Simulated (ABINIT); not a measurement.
# Completion of the band sum in GW: SnS2 (Berndtite-2T)

Wanted: gap and time of SnS2 (Berndtite-2T) with truncated and completed band sums.

Method: PBE and many-body steps on it, plane waves, in ABINIT 10.8.3.

The database entry behind the starting cell differs from later determinations by our own check (c about 0.5 % short), so it need not match the best structure at ambient conditions.

**1. Set-up**

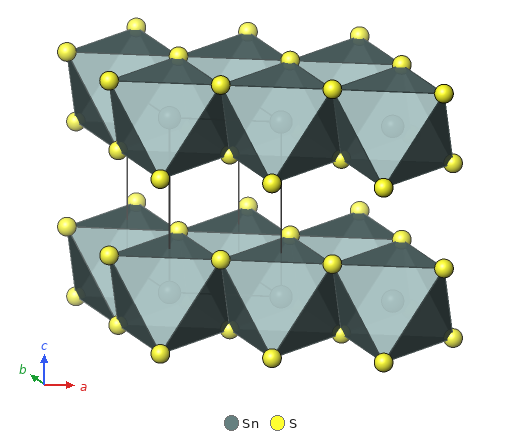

The cell as given, slightly off an axis (tin teal, sulfur yellow). 2×1×1 cells are drawn. Some periodic images of atoms are drawn too.

As a file:

```cif
data_structure
_symmetry_space_group_name_H-M 'P-3m1'
_symmetry_Int_Tables_number 164
_cell_length_a 3.6390
_cell_length_b 3.6390
_cell_length_c 5.8680
_cell_angle_alpha 90.000
_cell_angle_beta 90.000
_cell_angle_gamma 120.000
_cell_volume 67.30
loop_
_atom_site_label
_atom_site_type_symbol
_atom_site_symmetry_multiplicity
_atom_site_Wyckoff_symbol
_atom_site_fract_x
_atom_site_fract_y
_atom_site_fract_z
_atom_site_occupancy
Sn1 Sn 1 a 0.00000 0.00000 0.00000 1
S1 S 2 d 0.33333 0.66667 0.25000 1
```

The cell and positions come from the Crystallography Open Database and are kept as given unless a step says otherwise.

**2. Empty states on the mesh, 3×3×4 mesh, 237 bands**

This step: ABINIT 10.8.3; DFT, PBE, plane waves, norm-conserving pseudopotentials.

The sums over transitions need many empty states on a uniform mesh; this step solves for them.

Input file run.abi:

```
acell 3*1.0 Angstrom
rprim 
  3.639000000016 -0.000000000004 0.000000000000
  -1.819500000005 3.151466444388 0.000000000000
  0.000000000000 0.000000000000 5.868000000000
ntypat 2
znucl 50 16
natom 3
typat 1 2 2
xred 
  0.000000000000 0.000000000000 0.000000000000
  0.333333333333 0.666666666667 0.250000000000
  0.666666666667 0.333333333333 0.750000000000
pp_dirpath "pseudos"
pseudos "Sn.upf, S.upf"
ecut 38
ngkpt 3 3 4
nshiftk 1
shiftk 0 0 0
kptopt 1
chksymbreak 0
iscf -2
irdden 1
istwfk *1
nband 237
nbdbuf 20
tolwfr 1e-09
nstep 60
prtvol 0
indata_prefix "in"
outdata_prefix "out"
tmpdata_prefix "tmp"
```

Launch:

```
$ OMP_NUM_THREADS=1 mpirun -n 4 abinit run.abi > log
```

Numbers of over 12 decimals in the logs are rounded to 6 here.

Log:

```text
.Version 10.8.3 of ABINIT. v10.8.2 released Aug 2026.

 Symmetries : space group P-3 m 1 (#164); Bravais hP (primitive hexag.)
[... echo of the input left out ...]
== DATASET  1 ==================================================================
-   mpi_nproc: 4, omp_nthreads: 1 (-1 if OMP is not activated)

--- !DatasetInfo
iteration_state: {dtset: 1, }
dimensions: {natom: 3, nkpt: 10, mband: 237, nsppol: 1, nspinor: 1, nspden: 1, mpw: 5155, }
cutoff_energies: {ecut:  38.0, pawecutdg:  -1.0, }
[...]
4.26658    4.27110    4.27110    4.28566    4.30704    4.31089    4.33935    4.33935
   4.34175    4.34175    4.36272    4.36272    4.36488    4.36576    4.37699    4.37700
   4.37828    4.39666    4.42276    4.42443    4.42877
 prteigrs : prtvol=0 or 1, do not print more k-points.

== END DATASET(S) ==============================================================
================================================================================

 -outvars: echo values of variables after computation  --------
            nband         237
             nkpt          10
          spgroup         164
 [... the other variables as echoed above ...]

 Calculation completed.
```

Wall time 2.9 min (4 MPI ranks of Arm Neoverse V1, shared host); peak memory 0.52 GiB.

Numbers from this step:

```
gap                                                           : 1.733 eV
k of the valence top                                          : 0, 0, 0
k of the conduction bottom                                    : -0.3333, 0, 0.25
least direct gap                                              : 1.967 eV
k points computed                                             : 10
lowest point of the top converged band, above the valence top : 109.5095 eV
```

On this mesh the gap is 1.733 eV.

The density comes from a self-consistent run that is not shown.

**3. Screening, 3×3×4 mesh, 217 bands, screening to 190.5 eV**

The RPA dielectric matrix is built and inverted for each q.

This step: RPA screening on PBE, plane waves, norm-conserving pseudopotentials.

Changes to run.abi since step 2:

```diff
@@ -21,10 +21,11 @@
 chksymbreak 0
-iscf -2
-irdden 1
 istwfk *1
-nband 237
-nbdbuf 20
-tolwfr 1e-09
-nstep 60
-prtvol 0
+occopt 1
+irdwfk 1
+optdriver 3
+nband 217
+ecuteps 7
+inclvkb 2
+awtr 1
+symchi 1
 indata_prefix "in"
```

Log:

```text
.Version 10.8.3 of ABINIT. v10.8.2 released Aug 2026.

 Symmetries : space group P-3 m 1 (#164); Bravais hP (primitive hexag.)
[... echo of the input left out ...]
== DATASET  1 ==================================================================
-   mpi_nproc: 4, omp_nthreads: 1 (-1 if OMP is not activated)

--- !DatasetInfo
iteration_state: {dtset: 1, }
dimensions: {natom: 3, nkpt: 10, mband: 217, nsppol: 1, nspinor: 1, nspden: 1, mpw: 5155, }
cutoff_energies: {ecut:  38.0, pawecutdg:  -1.0, }
electrons: {nelect:   3.40000000E+01, charge:   0.00000000E+00, occopt:   1.00000000E+00, tsmear:   1.00000000E-02, }

 SCREENING: Calculation of the susceptibility and dielectric matrices

 Based on a program developped by R.W. Godby, V. Olevano, G. Onida, and L. Reining.
 Incorporated in ABINIT by V. Olevano, G.-M. Rignanese, and M. Torrent.
.Using double precision arithmetic ; gwpc =  8

[... cell and pseudopotentials left out ...]
--------------------------------------------------------------------------------

 ==== K-mesh for the wavefunctions ====
 Number of points in the irreducible wedge :    10
[... list of points left out ...]
 Together with 12 symmetry operations and time-reversal symmetry
 yields    36 points in the full Brillouin Zone.

 ==== Q-mesh for the screening function ====
 Number of points in the irreducible wedge :    10
[... list of points left out ...]
 Together with 12 symmetry operations and time-reversal symmetry
 yields    36 points in the full Brillouin Zone.

 setmesh: FFT mesh size selected  =    24x   24x   45
          total number of points  =        25920

 vcoul_init : cutoff-mode = AUXILIARY_FUNCTION
 q-points for optical limit:   1
     1)      0.000010    0.000020    0.000030

- screening: taking advantage of time-reversal symmetry
- Maximum band index for partially occupied states nbvw = 17
- Remaining bands to be divided among processors   nbcw = 200
- Number of bands treated by each node ~50

 Number of electrons calculated from density =   34.0000; Expected =   34.0000
 average of density, n =  0.074868
 r_s =    1.4719
 omega_plasma =   26.3939 [eV]

 calculating chi0 at frequencies [eV] :
  1    0.000000E+00    0.000000E+00
  2    0.000000E+00    2.639395E+01

--------------------------------------------------------------------------------
  q-point number  1        q = ( 0.000000, 0.000000, 0.000000) [r.l.u.]
--------------------------------------------------------------------------------
[... chi0 elements left out ...]
 For q-point:  0.000010 0.000020 0.000030
  dielectric constant =  10.8522
  dielectric constant without local fields =  12.6282

  Average fulfillment of the sum rule on Im[epsilon] for q-point    1 :     77.72  [%]
[... wings left out ...]
  q-point number  2        q = ( 0.333333, 0.000000, 0.000000) [r.l.u.]
--------------------------------------------------------------------------------
[... chi0 elements left out ...]
  Average fulfillment of the sum rule on Im[epsilon] for q-point    2 :     81.14  [%]

 [... 8 further q-points ...]
```

Wall time 3 min (4 MPI ranks); peak memory 1.6 GiB; 12 min of CPU time.

This step gave:

```yaml
eps_infinity_with_local_fields_on_this_mesh_along_the_program_s_q_direction: 10.85
the_same_without_local_fields: 12.63
plasma_frequency: 26.39 eV
plane_waves_in_the_screening_matrix: 391
```

Local fields lower ε∞ by 14 %. On a Γ-centred mesh this coarse the value itself is usually too large, while a short band sum pulls it down.

**4. 217 bands**

The self-energy is evaluated for the states that the input lists, and the levels follow from it, in one-shot runs by the linearised quasiparticle equation.

This step: G0W0 on PBE, plane waves, norm-conserving pseudopotentials.

Changes to run.abi since step 3:

```diff
@@ -24,8 +24,17 @@
 irdwfk 1
-optdriver 3
+optdriver 4
 nband 217
+gwcalctyp 0
+ecutsigx 38
+symsigma 1
+nkptgw 2
+kptgw 
+  0.0000000000 0.0000000000 0.0000000000
+  -0.3333333333 0.0000000000 0.2500000000
+bdgw 
+  15 19
+  16 19
 ecuteps 7
-inclvkb 2
-awtr 1
-symchi 1
+irdscr 1
+ppmodel 1
 indata_prefix "in"
```

Log:

```text
.Version 10.8.3 of ABINIT. v10.8.2 released Aug 2026.

 Symmetries : space group P-3 m 1 (#164); Bravais hP (primitive hexag.)
[... echo of the input left out ...]
== DATASET  1 ==================================================================
-   mpi_nproc: 4, omp_nthreads: 1 (-1 if OMP is not activated)

--- !DatasetInfo
iteration_state: {dtset: 1, }
dimensions: {natom: 3, nkpt: 10, mband: 217, nsppol: 1, nspinor: 1, nspden: 1, mpw: 5155, }
cutoff_energies: {ecut:  38.0, pawecutdg:  -1.0, }
electrons: {nelect:   3.40000000E+01, charge:   0.00000000E+00, occopt:   1.00000000E+00, tsmear:   1.00000000E-02, }

 SIGMA: Calculation of the GW corrections

 Based on a program developped by R.W. Godby, V. Olevano, G. Onida, and L. Reining.
 Incorporated in ABINIT by V. Olevano, G.-M. Rignanese, and M. Torrent.
.Using double precision arithmetic ; gwpc =  8

[... cell and pseudopotentials left out ...]
--------------------------------------------------------------------------------

 ==== K-mesh for the wavefunctions ====
 Number of points in the irreducible wedge :    10
[... list of points left out ...]
 Together with 12 symmetry operations and time-reversal symmetry
 yields    36 points in the full Brillouin Zone.

 ==== Q-mesh for screening function ====
 Number of points in the irreducible wedge :    10
[... list of points left out ...]
 Together with 12 symmetry operations and time-reversal symmetry
 yields    36 points in the full Brillouin Zone.

 vcoul_init : cutoff-mode = AUXILIARY_FUNCTION
 q-points for optical limit:   1
     1)      0.000010    0.000020    0.000030
 setmesh: FFT mesh size selected  =    36x   36x   64
          total number of points  =        82944

 Number of electrons calculated from density =   34.0000; Expected =   34.0000
 average of density, n =  0.074868
 r_s =    1.4719
 omega_plasma =   26.3939 [eV]

 === KS Band Gaps ===
  >>>> For spin  1
   Minimum direct gap =   1.9668 [eV], located at k-point      :   0.0000  0.0000  0.0000
   Fundamental gap    =   1.7326 [eV], Top of valence bands at :   0.0000  0.0000  0.0000
                                       Bottom of conduction at :  -0.3333  0.0000  0.2500
 SIGMA fundamental parameters:
 PLASMON POLE MODEL  1
 number of plane-waves for SigmaX                 5155
 number of plane-waves for SigmaC and W            391
 number of plane-waves for wavefunctions          5155
 number of bands                                   217
 number of independent spin polarizations            1
 number of spinorial components                      1
 number of k-points in IBZ                          10
 number of q-points in IBZ                          10
 number of symmetry operations                      12
 number of k-points in BZ                           36
 number of q-points in BZ                           36
 number of frequencies for dSigma/dE                 9
 frequency step for dSigma/dE [eV]                0.25
 number of omega for Sigma on real axis              0
 max omega for Sigma on real axis  [eV]           0.00
 zcut for avoiding poles [eV]                     0.10

 EPSILON^-1 parameters (SCR file):
 dimension of the eps^-1 matrix on file            391
 dimension of the eps^-1 matrix used               391
 number of plane-waves for wavefunctions          5155
 number of bands                                   217
 number of q-points in IBZ                          10
 number of frequencies                               2
 number of real frequencies                          1
 number of imag frequencies                          1

 matrix elements of self-energy operator (all in [eV])

 Perturbative Calculation

--- !SelfEnergy_ee
iteration_state: {dtset: 1, }
kpoint     : [   0.000,    0.000,    0.000, ]
spin       : 1
KS_gap     :    1.967
QP_gap     :    2.993
Delta_QP_KS:    1.026
data: !SigmaeeData |
     Band     E0 <VxcDFT>   SigX SigC(E0)      Z dSigC/dE  Sig(E)    E-E0       E
       15   4.476 -13.684 -16.146   1.728   0.775  -0.290 -14.253  -0.569   3.906
       16   4.476 -13.684 -16.146   1.728   0.775  -0.290 -14.253  -0.569   3.906
       17   4.862 -13.525 -15.648   1.382   0.780  -0.282 -14.103  -0.578   4.284
       18   6.828 -13.105  -9.127  -3.421   0.804  -0.244 -12.657   0.449   7.277
       19   8.516 -10.945  -6.271  -4.153   0.814  -0.228 -10.521   0.424   8.940

--- !SelfEnergy_ee
iteration_state: {dtset: 1, }
kpoint     : [  -0.333,    0.000,    0.250, ]
spin       : 1
KS_gap     :    2.150
QP_gap     :    3.181
Delta_QP_KS:    1.031
data: !SigmaeeData |
     Band     E0 <VxcDFT>   SigX SigC(E0)      Z dSigC/dE  Sig(E)    E-E0       E
       16   4.028 -13.011 -15.554   1.734   0.779  -0.283 -13.641  -0.630   3.397
       17   4.444 -13.515 -15.948   1.679   0.776  -0.288 -14.100  -0.586   3.858
       18   6.594 -12.705  -8.907  -3.244   0.803  -0.245 -12.260   0.445   7.039
       19   9.768 -11.195  -6.414  -4.249   0.807  -0.239 -10.766   0.429  10.197

== END DATASET(S) ==============================================================
================================================================================

 -outvars: echo values of variables after computation  --------
           etotal      0.0000000000E+00
            nband         217
             nkpt          10
          spgroup         164
 [... the other variables as echoed above ...]

 Calculation completed.
```

Run time: 63 s. Hardware: 4 MPI ranks; peak memory 1.7 GiB.

Numbers from this step:

| Property | Result |
| --- | --- |
| G0W0 gap on the points computed | 2.755 eV |
| starting gap on the mesh | 1.733 eV |
| k of the valence top | 0, 0, 0 |
| k of the conduction bottom | -0.3333, 0, 0.25 |
| Z at the valence top | 0.78 |
| Z at the conduction bottom | 0.803 |
| least direct G0W0 gap on the computed points | 2.993 eV |

The gap on the mesh goes from 1.73 eV to 2.75 eV, a correction of +1.02 eV.

**5. Screening, 3×3×4 mesh, 34 bands, screening to 190.5 eV**

This step: RPA screening on PBE, plane waves, norm-conserving pseudopotentials.

Changes to run.abi since step 4:

```diff
@@ -24,17 +24,8 @@
 irdwfk 1
-optdriver 4
-nband 217
-gwcalctyp 0
-ecutsigx 38
-symsigma 1
-nkptgw 2
-kptgw 
-  0.0000000000 0.0000000000 0.0000000000
-  -0.3333333333 0.0000000000 0.2500000000
-bdgw 
-  15 19
-  16 19
+optdriver 3
+nband 34
 ecuteps 7
-irdscr 1
-ppmodel 1
+inclvkb 2
+awtr 1
+symchi 1
 indata_prefix "in"
```

Log:

```text
.Version 10.8.3 of ABINIT. v10.8.2 released Aug 2026.

 Symmetries : space group P-3 m 1 (#164); Bravais hP (primitive hexag.)
[... echo of the input left out ...]
== DATASET  1 ==================================================================
-   mpi_nproc: 4, omp_nthreads: 1 (-1 if OMP is not activated)

--- !DatasetInfo
iteration_state: {dtset: 1, }
dimensions: {natom: 3, nkpt: 10, mband: 34, nsppol: 1, nspinor: 1, nspden: 1, mpw: 5155, }
cutoff_energies: {ecut:  38.0, pawecutdg:  -1.0, }
electrons: {nelect:   3.40000000E+01, charge:   0.00000000E+00, occopt:   1.00000000E+00, tsmear:   1.00000000E-02, }

 SCREENING: Calculation of the susceptibility and dielectric matrices

 Based on a program developped by R.W. Godby, V. Olevano, G. Onida, and L. Reining.
 Incorporated in ABINIT by V. Olevano, G.-M. Rignanese, and M. Torrent.
.Using double precision arithmetic ; gwpc =  8

[... cell and pseudopotentials left out ...]
--------------------------------------------------------------------------------

 ==== K-mesh for the wavefunctions ====
 Number of points in the irreducible wedge :    10
[... list of points left out ...]
 Together with 12 symmetry operations and time-reversal symmetry
 yields    36 points in the full Brillouin Zone.

 ==== Q-mesh for the screening function ====
 Number of points in the irreducible wedge :    10
[... list of points left out ...]
 Together with 12 symmetry operations and time-reversal symmetry
 yields    36 points in the full Brillouin Zone.

 setmesh: FFT mesh size selected  =    24x   24x   45
          total number of points  =        25920

 vcoul_init : cutoff-mode = AUXILIARY_FUNCTION
 q-points for optical limit:   1
     1)      0.000010    0.000020    0.000030

- screening: taking advantage of time-reversal symmetry
- Maximum band index for partially occupied states nbvw = 17
- Remaining bands to be divided among processors   nbcw = 17
- Number of bands treated by each node ~4

 Number of electrons calculated from density =   34.0000; Expected =   34.0000
 average of density, n =  0.074868
 r_s =    1.4719
 omega_plasma =   26.3939 [eV]

 calculating chi0 at frequencies [eV] :
  1    0.000000E+00    0.000000E+00
  2    0.000000E+00    2.639395E+01

--------------------------------------------------------------------------------
  q-point number  1        q = ( 0.000000, 0.000000, 0.000000) [r.l.u.]
--------------------------------------------------------------------------------
[... chi0 elements left out ...]
 For q-point:  0.000010 0.000020 0.000030
  dielectric constant =  10.6235
  dielectric constant without local fields =  12.5470

  Average fulfillment of the sum rule on Im[epsilon] for q-point    1 :     24.01  [%]
[... wings left out ...]
  q-point number  2        q = ( 0.333333, 0.000000, 0.000000) [r.l.u.]
--------------------------------------------------------------------------------
[... chi0 elements left out ...]
  Average fulfillment of the sum rule on Im[epsilon] for q-point    2 :     31.18  [%]

 [... 8 further q-points ...]
```

It took 18 s on 4 MPI ranks; peak memory 0.77 GiB; 72 s of CPU time.

This step gave:

* ε∞ with local fields, on this mesh, along the program's q direction: 10.62
* the same without local fields: 12.55
* plasma frequency: 26.39 eV
* plane waves in the screening matrix: 391

(Part 1 of 2 ends here.)

[Paths, hosts, dates, memory and timing lines, banners, echoed tables and standing remarks are left out of the program output.]

[Logs are printed without paths, hosts, clocks, repeated set-up lines and the standing remarks that a program may print on its own settings, such as how far it seeks lower states.]

[Runs of the session that timed out or met a known fault of the program may be left out.]

[Hosts, paths, dates, database ids (printed as entryN), source tags and the programs' standing remarks are cut or masked in the printed files.]

[G0W0 gaps are taken among the corrected bands and points alone; a level outside them can change the order at an edge.]

[Where the unnamed code stands beside ABINIT at settings called matched, ABINIT's density can come from a denser mesh and the files from another edition; pairs whose starting gaps differed by over 0.03 eV were left out, so agreement reads better than it is.]
